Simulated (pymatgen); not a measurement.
# X-ray and neutron powder patterns of SrRu₄Sb₁₂

SrRu₄Sb₁₂ in the cubic space group Im3̄, with a = 9.355 Å (computed by DFT). The two patterns below are simulations from the same structure, for Mo Kα₁ radiation (0.7093 Å) and neutrons of 1.594 Å (without magnetic scattering). The axis d doesn’t depend on the wavelength, so lines of the same planes stand at the same place.

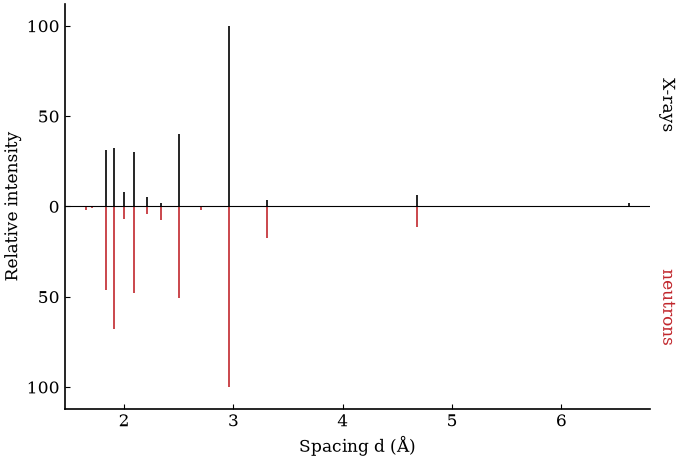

(301), at d = 2.958 Å, is the strongest line with both in the range shown. (422) goes from 32 % with X-rays to 68 % with neutrons. X-rays scatter from electrons, so Sb with 51 of them outweighs Sr with 38, and the atoms' scattering falls off towards small d. Neutrons scatter from nuclei, without such a fall-off, and with scattering lengths that have nothing to do with the number of electrons: 5.6 fm for Sb, 7.0 fm for Ru and 7.0 fm for Sr. The X-ray pattern was computed with the atoms at rest, the neutron pattern with B factors of 0.8 to 1.2 Å². Both patterns are scaled to their strongest line in the range shown; lines under about 1 % are missing.

What the underlying runs cost (pymatgen, SrSb12Ru4), all on 1 thread of Arm Neoverse V1, shared host:

| run | wall time |
| --- | --- |
| X-ray powder pattern | 1.4 s |
| neutron powder pattern | 1.4 s |
